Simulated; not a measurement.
# SiH₄S (triplet): trial inputs and their diagnosis at distance Si1–H5 along a hydrogen transfer = 1.956 Å

2 inputs are run for SiH₄S (triplet) as typed; the log has to tell whether the result can be used and what must change.

The runs use an electronic-structure code, Gaussian basis; the settings change from run to run.

11 further runs of the same task are left out: 1 for a mislabelled method, 7 that didn't finish, 3 set aside as unsound or not needed.

## Step 1: What is computed

The geometry derives from fragments relaxed apart (PBE0/def2-TZVP) and kept rigid, so it is no stationary point. A hydrogen atom is moved between rigid fragments.

6 atoms, charge 0, spin multiplicity 3.

Atoms are counted from 1 here; the program's logs count them from 0.

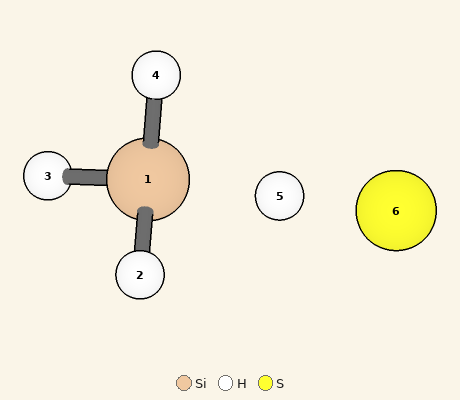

The geometry (silicon light orange, hydrogen white, sulfur yellow); atoms are numbered from 1 in the order of the file.

As a file:

```xyz
6
H4SSi
Si   -1.85090    0.00000    0.00000
H    -2.34577    1.39971    0.00000
H    -2.34577   -0.69985    1.21218
H    -2.34577   -0.69985   -1.21218
H     0.10510    0.00000    0.00000
S     1.83910    0.00000    0.00000
```

## Step 2: Try 1

Input file in.yaml:

```yaml
crystal:
  periodic: [false, false, false]
  atoms:
    - {symbol: Si, position_ang: [-1.850901, 0.000000, 0.000000]}
    - {symbol: H, position_ang: [-2.345772, 1.399708, 0.000001]}
    - {symbol: H, position_ang: [-2.345772, -0.699854, 1.212183]}
    - {symbol: H, position_ang: [-2.345772, -0.699854, -1.212182]}
    - {symbol: H, position_ang: [0.105099, 0.000000, 0.000000]}
    - {symbol: S, position_ang: [1.839099, 0.000000, 0.000000]}
basis:
  gaussian: {orbitals: STO-3G}
magnetization: {spin_polarized: false, initial_magnetization: 2}
correlation: {active_space: {window: {electrons: 2, orbitals: 3}, fixed_orbitals: true, states: [{multiplicity: 3, weights: [1, 0.5, 1, 0.5]}], root: 1}}
```

The run is started by

```
$ dft run in.yaml --threads 1 --pin off --events-out ev --progress --plain --max-ram 2393MiB
```

Output:

```text
Functional definition: HF
  name "HF"
  cite "Fock, Z. Phys. 61, 126 (1930) doi:10.1007/BF01340294"
  parent pbe
  exchange = exact_x
  correlation = 0
356 factors; integrals over basis functions are off by at most 3.1e-8 eV
mean field evaluation 1: about -18528.4720 eV, gradient 1.0e1 eV
mean field evaluation 2: about -18528.4807 eV, gradient 1.0e1 eV
mean field evaluation 4: about -18529.5548 eV, gradient 8.7e-1 eV
mean field evaluation 8: about -18529.6039 eV, gradient 7.0e-2 eV
mean field evaluation 16: about -18529.6041 eV, gradient 2.1e-6 eV
mean field evaluation 32: about -18529.6041 eV, gradient 1.6e-1 eV
mean field evaluation 64: about -18529.5251 eV, gradient 1.2e0 eV
mean field -18529.60409250 eV, -680.9503905828 hartree, gradient 5.7e-6 eV, S^2 2.000000; 11 other end points of the search recorded, 0 dependent functions left out
reference -18529.60409250 eV, -680.9503905828 hartree; 18, 16 occupied and 4, 6 virtual orbitals, 356 factors
Error: 4 states are sought, and the space of determinants holds 3 states of this symmetry and spin
```

Run time: 0.36 s. Hardware: 1 thread of Arm Neoverse V2, shared host.

What is wrong: The run stopped with an error. It says: «4 states are sought, and the space of determinants holds 3 states of this symmetry and spin». Cure: ask for fewer states or enlarge the space.

## Step 3: Try 2

Input file in.yaml:

```yaml
crystal:
  periodic: [false, false, false]
  atoms:
    - {symbol: Si, position_ang: [-1.850901, 0.000000, 0.000000]}
    - {symbol: H, position_ang: [-2.345772, 1.399708, 0.000001]}
    - {symbol: H, position_ang: [-2.345772, -0.699854, 1.212183]}
    - {symbol: H, position_ang: [-2.345772, -0.699854, -1.212182]}
    - {symbol: H, position_ang: [0.105099, 0.000000, 0.000000]}
    - {symbol: S, position_ang: [1.839099, 0.000000, 0.000000]}
basis:
  gaussian: {orbitals: cc-pVDZ, fitting: {mean_field: def2-universal-jkfit}}
magnetization: {spin_polarized: false, initial_magnetization: 2}
correlation: {method: fic_mrcisd_q, electrons: valence, active_space: {window: {electrons: 4, orbitals: 4}, states: [{multiplicity: 3, weights: [1, 1]}], root: 5}}
```

The command is unchanged.

Output:

```text
Error: the active space averages no state 5, counted from zero
```

Run time: 0.03 s. Hardware: 1 thread of Arm Neoverse V2, shared host.

**Diagnosis.** The run was refused. The root asked for lies beyond the states averaged. To mend it, average more states or name a lower root.

## Step 4: Summary

```
try                  level                ended                                                                                        cause    time
  1      CASCI(2,3)/STO-3G  stopped by an error  4 states are sought, and the space of determinants holds 3 states of this symmetry and spin  0.36 s
  2  MRCISD+Q(4,4)/cc-pVDZ              refused                                           the root asked for lies beyond the states averaged  0.03 s
```

1 stopped by an error, 1 refused.
